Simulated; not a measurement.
# LiF: vibrational heat capacity

Griceite (LiF), cubic, space group Fm3̄m (No. 225), a = 3.990 Å. The phonons behind the curve were computed with r²SCAN by linear response on a 4 × 4 × 4 mesh of wavevectors (a plane-wave cutoff of 500 eV and 12 × 12 × 12 k-points), at the computed lattice constants.

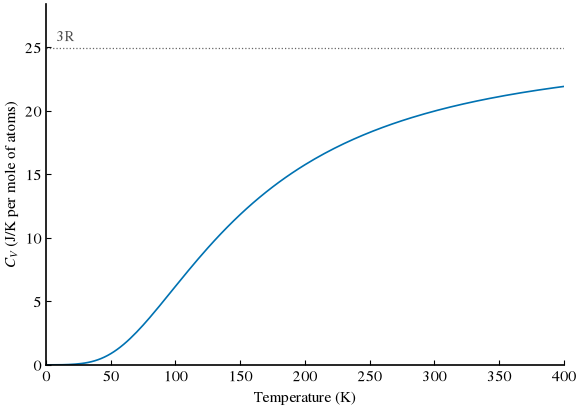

At 300 K the heat capacity is 20.0 J/K per mole of atoms, 80 % of the classical 3R = 24.9. It passes half of the classical value at 157 K. The highest phonon frequency is 659 cm⁻¹, which corresponds to 948 K: far below that temperature the stiffest modes are hardly excited. The calculation is harmonic and at constant volume, so a measured heat capacity at constant pressure lies somewhat higher at high temperature.

Measured cost: 4.4 min on 4 threads of Arm Neoverse V1, shared host (DFPT phonons, r2SCAN, LiF, 2 atoms, k-mesh 12×12×12, cutoff 500 eV, q-mesh 4×4×4).
